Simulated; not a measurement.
## Molecular dynamics, with input and output: CH$_{5}$FNSn

System: CH$_{5}$FNSn, multiplicity 2, SMILES C[NH][SnH][F].
Method: ROKS PBE/def2-SVP.

The geometry comes from this level: PBE0-D4/def2-TZVP. Figures and captions count atoms from 1; the log counts them from 0 in places.

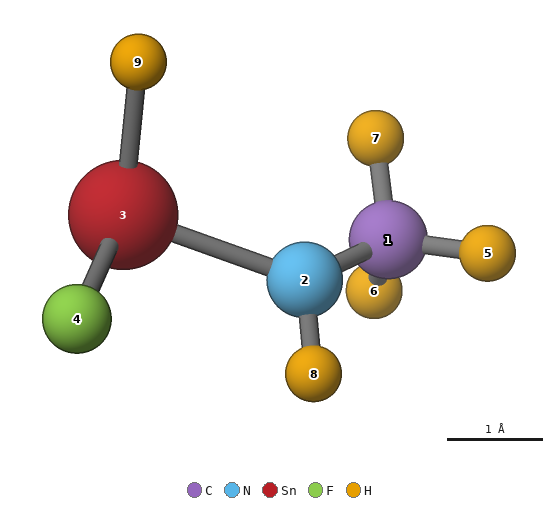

*The starting structure (ball-and-stick view, seen at a tilt; atoms are numbered from 1 in the order of the input). Sticks mark near contacts.*

Results in brief:

```csv
quantity,value
outcome,finished
mean temperature over the second half,407 K
trajectory,"20 steps, 20 fs"
ensemble,nvt_langevin
temperature in the input,700 K
time step,1 fs
potential energy (last step),−11146.0155 eV
⟨S²⟩ (last step),0.750
SCF solution under orbital rotations (last step),stable
largest force (length of the vector) (last step),2.055 eV/Å
dipole moment (last step),3.92 D
hardware,"4 threads of AMD EPYC, 15 GiB of memory available, shared host"
wall time,9.5 s (CPU time 34 s)
peak memory,0.41 GiB
```

Notes:

So short a trajectory is not equilibrated. The logged temperature at the start can lie below the typed one, since it is counted over all degrees of freedom. The temperature stays far from the 700 K of the thermostat over the second half: the run isn't equilibrated.

The input:
```yaml
crystal:
  periodic: [false, false, false]
  atoms:
    - {symbol: C, position_ang: [-0.717689, 0.777802, -0.838796]}
    - {symbol: N, position_ang: [0.109298, -0.316319, -0.382095]}
    - {symbol: Sn, position_ang: [0.421217, -0.747862, 1.587993]}
    - {symbol: F, position_ang: [1.497864, -2.341506, 1.333988]}
    - {symbol: H, position_ang: [-0.416908, 1.076639, -1.849183]}
    - {symbol: H, position_ang: [-1.790456, 0.549063, -0.867645]}
    - {symbol: H, position_ang: [-0.579989, 1.648837, -0.193044]}
    - {symbol: H, position_ang: [-0.001979, -1.143860, -0.956006]}
    - {symbol: H, position_ang: [1.567041, 0.450908, 2.147788]}
basis:
  gaussian: {orbitals: def2-SVP}
magnetization: {spin_polarized: false, initial_magnetization: 1}
hamiltonian: {xc: {name: PBE}}
md: {timestep: 1 fs, n_steps: 20, ensemble: nvt_langevin, temperature: 700, initial_velocities: maxwell_boltzmann, friction: 0.01, seed: 376}
```

Launched with:
```bash
dft run in.yaml --threads 4 --pin off --events-out ev --progress --plain --max-ram 10444MiB
```

What the program printed:
```
Functional definition: PBE
  name "PBE"
  cite "Perdew, Burke & Ernzerhof, Phys. Rev. Lett. 77, 3865 (1996) doi:10.1103/PhysRevLett.77.3865"
  parent pbe
  parameter kappa = 0.804
  parameter beta = 0.06672455060314922
  exchange = pbe_x(kappa = kappa, mu = beta*pi^2/3)
  correlation = pbe_c(beta = beta)
1059 factors; their error is unknown
mean field evaluation 1: about -11133.8472 eV, gradient 7.3e1 eV
mean field evaluation 2: about -11051.6000 eV, gradient 1.7e2 eV
mean field evaluation 4: about -11143.8741 eV, gradient 3.1e1 eV
mean field evaluation 8: about -11146.3161 eV, gradient 1.2e-1 eV
mean field evaluation 16: about -11146.2756 eV, gradient 2.1e-3 eV
mean field evaluation 32: about -11121.9372 eV, gradient 4.0e1 eV
mean field -11146.27561730 eV, -409.6180737188 hartree, gradient 1.6e-5 eV, S^2 0.750000; 3 other end points of the search recorded, 0 dependent functions left out
the calculation of the forces begins
reference -11146.27565567 eV, -409.6180751288 hartree; 25, 24 occupied and 68, 69 virtual orbitals, 1059 factors
md step     0: t =     0.00 fs  T =   622.2 K  F+E_penalty+E_count = -11146.27561730 eV  E_kin = 0.723856 eV  (96 SCF iters)
these checks for a lower state are left out or cut short: starts, cluster_reference, orbital_swaps, neighbouring_geometries, increment
1059 factors; their error is unknown
mean field evaluation 64: about -11146.2617 eV, gradient 2.6e-5 eV
mean field -11146.26168890 eV, -409.6175618595 hartree, gradient 2.6e-5 eV, S^2 0.750000; 0 other end points of the search recorded, 0 dependent functions left out
[... from here on the field's lines of each further geometry are left out, up to the last ...]
md step     1: t =     1.00 fs  T =   530.1 K  F+E_penalty+E_count = -11146.26168890 eV  E_kin = 0.616700 eV  (31 SCF iters)
md step     2: t =     2.00 fs  T =   469.8 K  F+E_penalty+E_count = -11146.21048238 eV  E_kin = 0.546592 eV  (32 SCF iters)
md step     3: t =     3.00 fs  T =   407.9 K  F+E_penalty+E_count = -11146.16125824 eV  E_kin = 0.474527 eV  (32 SCF iters)
md step     4: t =     4.00 fs  T =   389.9 K  F+E_penalty+E_count = -11146.13863609 eV  E_kin = 0.453594 eV  (33 SCF iters)
md step     5: t =     5.00 fs  T =   419.0 K  F+E_penalty+E_count = -11146.14854769 eV  E_kin = 0.487437 eV  (32 SCF iters)
md step     6: t =     6.00 fs  T =   458.5 K  F+E_penalty+E_count = -11146.18084313 eV  E_kin = 0.533399 eV  (33 SCF iters)
md step     7: t =     7.00 fs  T =   479.8 K  F+E_penalty+E_count = -11146.20732038 eV  E_kin = 0.558199 eV  (33 SCF iters)
md step     8: t =     8.00 fs  T =   485.9 K  F+E_penalty+E_count = -11146.19823839 eV  E_kin = 0.565212 eV  (33 SCF iters)
md step     9: t =     9.00 fs  T =   416.5 K  F+E_penalty+E_count = -11146.15666568 eV  E_kin = 0.484556 eV  (34 SCF iters)
md step    10: t =    10.00 fs  T =   446.2 K  F+E_penalty+E_count = -11146.11784414 eV  E_kin = 0.519100 eV  (32 SCF iters)
md step    11: t =    11.00 fs  T =   468.2 K  F+E_penalty+E_count = -11146.10562506 eV  E_kin = 0.544662 eV  (34 SCF iters)
md step    12: t =    12.00 fs  T =   441.4 K  F+E_penalty+E_count = -11146.09453482 eV  E_kin = 0.513495 eV  (33 SCF iters)
md step    13: t =    13.00 fs  T =   413.6 K  F+E_penalty+E_count = -11146.04821539 eV  E_kin = 0.481147 eV  (35 SCF iters)
md step    14: t =    14.00 fs  T =   374.1 K  F+E_penalty+E_count = -11145.99135794 eV  E_kin = 0.435234 eV  (35 SCF iters)
md step    15: t =    15.00 fs  T =   343.9 K  F+E_penalty+E_count = -11145.95874511 eV  E_kin = 0.400037 eV  (34 SCF iters)
md step    16: t =    16.00 fs  T =   342.8 K  F+E_penalty+E_count = -11145.96189663 eV  E_kin = 0.398803 eV  (34 SCF iters)
md step    17: t =    17.00 fs  T =   355.5 K  F+E_penalty+E_count = -11145.97290612 eV  E_kin = 0.413549 eV  (35 SCF iters)
md step    18: t =    18.00 fs  T =   398.7 K  F+E_penalty+E_count = -11145.99782169 eV  E_kin = 0.463881 eV  (34 SCF iters)
md step    19: t =    19.00 fs  T =   460.6 K  F+E_penalty+E_count = -11146.03427680 eV  E_kin = 0.535869 eV  (33 SCF iters)
the calculation of the forces begins
reference -11146.01546610 eV, -409.6085133385 hartree; 25, 24 occupied and 68, 69 virtual orbitals, 1059 factors
1059 factors; their error is unknown
mean field evaluation 224: about -11010.8828 eV, gradient 1.2e2 eV
mean field evaluation 256: about -11145.9083 eV, gradient 5.6e0 eV
mean field -11146.01542879 eV, -409.6085119674 hartree, gradient 2.1e-5 eV, S^2 0.750000; 3 other end points of the search recorded, 0 dependent functions left out
the calculation of the forces begins
reference -11146.01546610 eV, -409.6085133385 hartree; 25, 24 occupied and 68, 69 virtual orbitals, 1059 factors
md step    20: t =    20.00 fs  T =   432.4 K  F+E_penalty+E_count = -11146.01542879 eV  E_kin = 0.503008 eV  (88 SCF iters)
```

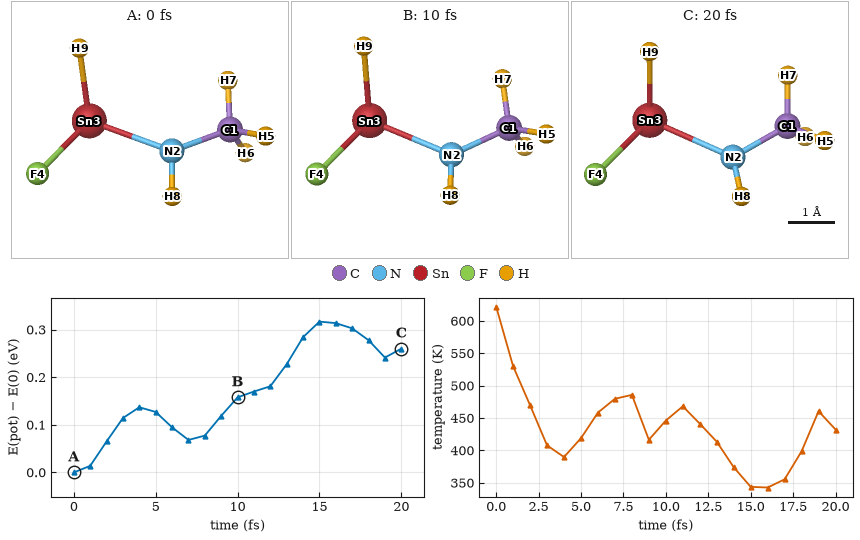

*Frames of the molecular dynamics (ball-and-stick, seen at a tilt) above the curves, on which the letters mark them.*

The trajectory kept here has 21 frames over 20 fs. The temperature starts at 622 K, ranges from 343 to 622 K and averages 407 K over the second half. The potential energy ends 0.260 eV above its first value. After an unweighted best fit of the last frame on the first, the root-mean-square displacement is 0.19 Å, and H8 has moved furthest (0.32 Å).

```
Total energy: -11146.01546610 eV, -409.6085133385 hartree
Atom 0 at    -0.663254     0.655210    -0.860438 Å, force    -1.512156     0.153547     0.140246 eV/Å
Atom 1 at     0.042109    -0.517680    -0.457264 Å, force     0.197870     1.057717     0.864875 eV/Å
Atom 2 at     0.383514    -0.744731     1.604509 Å, force     1.093046    -1.730474    -0.185502 eV/Å
Atom 3 at     1.709011    -2.331322     1.379291 Å, force    -0.973360     1.063279     0.259087 eV/Å
Atom 4 at    -0.535998     0.802328    -1.914755 Å, force     0.266546     0.385947    -1.362106 eV/Å
Atom 5 at    -1.793654     0.623809    -0.756659 Å, force     0.321818    -0.316797     0.063101 eV/Å
Atom 6 at    -0.421555     1.619496    -0.368951 Å, force     0.548734    -0.125249     0.357955 eV/Å
Atom 7 at     0.213637    -1.155051    -1.223502 Å, force     0.003931    -0.702430    -0.142956 eV/Å
Atom 8 at     1.545206     0.577685     1.828358 Å, force     0.053572     0.214460     0.005301 eV/Å
Dipole moment:    -0.542087     0.511718    -0.330816 e Å
```

Trajectory as extended XYZ (Å, eV, eV/Å), 11 of the 21 frames kept, from step=0 to step=20:
```
9
Properties=species:S:1:pos:R:3:forces:R:3 step=0 time_fs=0.0 energy=-11146.27562 temperature=622.2
C    -0.7177    0.7778   -0.8388    0.3159  -0.3531   0.1331
N     0.1093   -0.3163   -0.3821    0.0128   0.5906  -0.3833
Sn    0.4212   -0.7479    1.5880   -0.6211   0.2139   1.0046
F     1.4979   -2.3415    1.3340    0.5195  -0.7563  -0.1265
H    -0.4169    1.0766   -1.8492    0.1043   0.1975  -0.5475
H    -1.7905    0.5491   -0.8676   -0.5971  -0.0785  -0.0529
H    -0.5800    1.6488   -0.1930    0.0446   0.4729   0.3151
H    -0.0020   -1.1439   -0.9560   -0.0297  -0.5642  -0.3961
H     1.5670    0.4509    2.1478    0.2510   0.2773   0.0534
9
Properties=species:S:1:pos:R:3:forces:R:3 step=2 time_fs=2.0 energy=-11146.21048 temperature=469.8
C    -0.7129    0.7680   -0.8462    1.2915   0.1286  -0.0307
N     0.1048   -0.3363   -0.3827    0.1061  -0.8330  -1.3260
Sn    0.4171   -0.7451    1.5880   -0.8588  -0.4271   0.8132
F     1.5193   -2.3363    1.3413    0.3721  -0.5592  -0.0969
H    -0.3909    1.0742   -1.8822   -0.2482  -0.0081   0.4042
H    -1.7757    0.5431   -0.8486   -0.9465  -0.0290  -0.1534
H    -0.5274    1.6235   -0.1484   -0.2117  -0.0276  -0.3572
H     0.0914   -1.2106   -0.9788   -0.1628   1.0229   0.4792
H     1.5391    0.4313    2.0815    0.6584   0.7325   0.2676
9
Properties=species:S:1:pos:R:3:forces:R:3 step=4 time_fs=4.0 energy=-11146.13864 temperature=389.9
C    -0.7050    0.7570   -0.8522    1.1569   0.1822  -0.4235
N     0.1033   -0.3588   -0.3866    0.2143  -1.0143  -1.5568
Sn    0.4133   -0.7432    1.5881   -0.7085  -0.6674   0.7849
F     1.5415   -2.3311    1.3460    0.2216  -0.3645  -0.0640
H    -0.3812    1.0793   -1.9182   -0.4779  -0.2778   1.1966
H    -1.7897    0.5396   -0.8368   -0.2812   0.1684  -0.1799
H    -0.4760    1.5989   -0.1314   -0.4178  -0.1734  -0.6425
H     0.1670   -1.2393   -0.9893   -0.3857   1.3613   0.6006
H     1.5387    0.4439    2.0352    0.6782   0.7855   0.2845
9
Properties=species:S:1:pos:R:3:forces:R:3 step=6 time_fs=6.0 energy=-11146.18084 temperature=458.5
C    -0.6974    0.7446   -0.8574    0.4370  -0.2070  -0.5472
N     0.0988   -0.3848   -0.3941    0.1491   0.2653  -0.7556
Sn    0.4091   -0.7415    1.5890   -0.1741  -0.5610   0.8128
F     1.5656   -2.3275    1.3509    0.0346  -0.1371  -0.0249
H    -0.3951    1.0849   -1.9250   -0.4141  -0.4257   1.2099
H    -1.8086    0.5315   -0.8254    0.4491   0.3335  -0.2017
H    -0.4472    1.5749   -0.1459   -0.4331   0.0438  -0.4217
H     0.2278   -1.2173   -0.9865   -0.3781   0.2320  -0.2231
H     1.5701    0.4764    2.0131    0.3296   0.4562   0.1515
9
Properties=species:S:1:pos:R:3:forces:R:3 step=8 time_fs=8.0 energy=-11146.19824 temperature=485.9
C    -0.6916    0.7299   -0.8653   -0.0516  -1.0399   0.2618
N     0.0932   -0.4119   -0.4025   -0.0974   1.5738   0.2041
Sn    0.4042   -0.7405    1.5910    0.4783  -0.2869   0.8331
F     1.5889   -2.3235    1.3557   -0.1369   0.0672   0.0156
H    -0.4270    1.0670   -1.8840    0.0635  -0.1350  -0.2211
H    -1.7997    0.5293   -0.8233    0.3051   0.2739  -0.1450
H    -0.4359    1.5512   -0.1850   -0.2617   0.5581   0.1822
H     0.2670   -1.1944   -0.9945   -0.1315  -0.9738  -1.0989
H     1.6191    0.5324    2.0081   -0.1678  -0.0376  -0.0317
9
Properties=species:S:1:pos:R:3:forces:R:3 step=10 time_fs=10.0 energy=-11146.11784 temperature=446.2
C    -0.6878    0.7148   -0.8664   -0.1322  -1.4336   1.1490
N     0.0843   -0.4342   -0.4115   -0.0217   1.3074   0.1915
Sn    0.4000   -0.7399    1.5935    0.9595  -0.1841   0.7630
F     1.6112   -2.3225    1.3598   -0.3106   0.2808   0.0528
H    -0.4719    1.0345   -1.8538    0.6060   0.2513  -1.8199
H    -1.7808    0.5364   -0.8414   -0.2754   0.1230   0.1180
H    -0.4172    1.5532   -0.2303   -0.1783   0.7099   0.5429
H     0.2957   -1.1985   -1.0268   -0.1518  -0.6807  -0.8525
H     1.6616    0.5895    1.9983   -0.4954  -0.3740  -0.1449
9
Properties=species:S:1:pos:R:3:forces:R:3 step=12 time_fs=12.0 energy=-11146.09454 temperature=441.4
C    -0.6842    0.6958   -0.8603    0.1617  -0.4680  -0.3651
N     0.0764   -0.4530   -0.4213    0.4383  -0.0529  -0.6551
Sn    0.3954   -0.7398    1.5955    1.2900  -0.2281   0.6626
F     1.6331   -2.3237    1.3649   -0.4803   0.4937   0.0859
H    -0.5081    1.0069   -1.8953    0.5054  -0.1495  -0.6626
H    -1.7767    0.5460   -0.8597   -0.4699   0.0316   0.3775
H    -0.3928    1.5789   -0.2742   -0.2340   0.2720   0.4375
H     0.3255   -1.2286   -1.0775   -0.5516   0.6649   0.3053
H     1.6833    0.6423    1.9722   -0.6596  -0.5638  -0.1860
9
Properties=species:S:1:pos:R:3:forces:R:3 step=14 time_fs=14.0 energy=-11145.99136 temperature=374.1
C    -0.6820    0.6757   -0.8504    0.3272   1.0945  -2.0841
N     0.0673   -0.4707   -0.4327    0.6468  -0.5397  -0.8069
Sn    0.3921   -0.7402    1.5982    1.4888  -0.3825   0.4899
F     1.6526   -2.3260    1.3696   -0.6297   0.6689   0.1232
H    -0.5250    0.9786   -1.9658    0.2528  -0.5656   1.1927
H    -1.7847    0.5666   -0.8610   -0.3178  -0.0684   0.4716
H    -0.3793    1.6176   -0.2953   -0.3608  -0.6615  -0.0251
H     0.3346   -1.2329   -1.1254   -0.7051   1.0654   0.8162
H     1.6896    0.6634    1.9345   -0.7021  -0.6112  -0.1775
9
Properties=species:S:1:pos:R:3:forces:R:3 step=16 time_fs=16.0 energy=-11145.96190 temperature=342.8
C    -0.6748    0.6598   -0.8453   -0.3004   1.8593  -2.5086
N     0.0596   -0.4876   -0.4424    0.3167   0.4118   0.2451
Sn    0.3896   -0.7411    1.6003    1.5572  -0.6680   0.2948
F     1.6723   -2.3283    1.3733   -0.7663   0.8212   0.1706
H    -0.5291    0.9263   -1.9964    0.1447  -0.4985   1.7157
H    -1.8005    0.5922   -0.8420    0.2229  -0.1740   0.4244
H    -0.3856    1.6449   -0.3104   -0.2625  -1.2099  -0.2575
H     0.3030   -1.1914   -1.1486   -0.2923  -0.0243   0.0570
H     1.6664    0.6505    1.9000   -0.6199  -0.5176  -0.1415
9
Properties=species:S:1:pos:R:3:forces:R:3 step=18 time_fs=18.0 energy=-11145.99782 temperature=398.7
C    -0.6694    0.6545   -0.8495   -0.9336   1.4564  -1.8441
N     0.0521   -0.5037   -0.4523   -0.1545   1.9075   1.8526
Sn    0.3864   -0.7428    1.6023    1.4346  -1.0911   0.0379
F     1.6906   -2.3297    1.3756   -0.8772   0.9472   0.2201
H    -0.5364    0.8613   -1.9743    0.1488  -0.1257   0.9801
H    -1.8071    0.6128   -0.8036    0.4815  -0.2692   0.2829
H    -0.4025    1.6432   -0.3327    0.0545  -1.0260  -0.1403
H     0.2535   -1.1500   -1.1648    0.2290  -1.5360  -1.3073
H     1.6136    0.6188    1.8678   -0.3830  -0.2630  -0.0819
9
Properties=species:S:1:pos:R:3:forces:R:3 step=20 time_fs=20.0 energy=-11146.01543 temperature=432.4
C    -0.6633    0.6552   -0.8604   -1.5122   0.1535   0.1402
N     0.0421   -0.5177   -0.4573    0.1979   1.0577   0.8649
Sn    0.3835   -0.7447    1.6045    1.0930  -1.7305  -0.1855
F     1.7090   -2.3313    1.3793   -0.9734   1.0633   0.2591
H    -0.5360    0.8023   -1.9148    0.2665   0.3859  -1.3621
H    -1.7937    0.6238   -0.7567    0.3218  -0.3168   0.0631
H    -0.4216    1.6195   -0.3690    0.5487  -0.1252   0.3580
H     0.2136   -1.1551   -1.2235    0.0039  -0.7024  -0.1430
H     1.5452    0.5777    1.8284    0.0536   0.2145   0.0053
```
